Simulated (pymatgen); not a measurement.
# ZnNi: X-ray and neutron lines compared

ZnNi (space group P4/mmm, No. 123), with a = 2.754 Å and c = 3.214 Å. Both patterns were computed from this one structure by kinematic theory, for Co Kα₁ radiation (1.7890 Å) and neutrons of 1.5402 Å (nuclear scattering alone). The axis Q = 4π sin θ/λ doesn’t depend on the wavelength, so lines of the same planes stand at the same place.

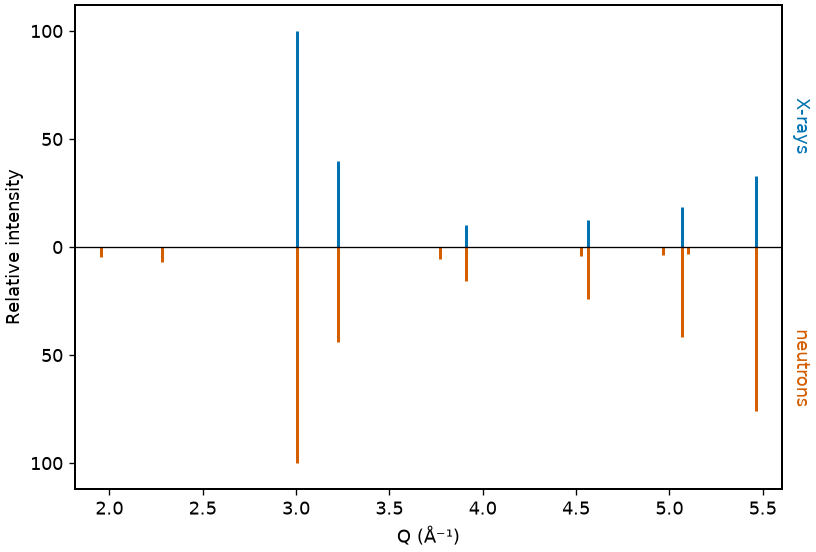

(101), at d = 2.091 Å, is the strongest line with both in the range shown. (211) goes from 33 % with X-rays to 76 % with neutrons. X-rays scatter from electrons, so Zn with 30 of them outweighs Ni with 28, and the atoms' scattering falls off towards high Q. Neutrons scatter from nuclei, without such a fall-off, and with scattering lengths that have nothing to do with the number of electrons: 5.7 fm for Zn and 10.3 fm for Ni. Both patterns are scaled to their strongest line in the range shown; lines under about 2 % are missing.

Wall times of the underlying runs (pymatgen, ZnNi), all on 1 thread of AMD EPYC 9R45 (Zen 5), shared host:

| run | wall time |
| --- | --- |
| X-ray powder pattern | 1.2 s |
| neutron powder pattern | 1.1 s |
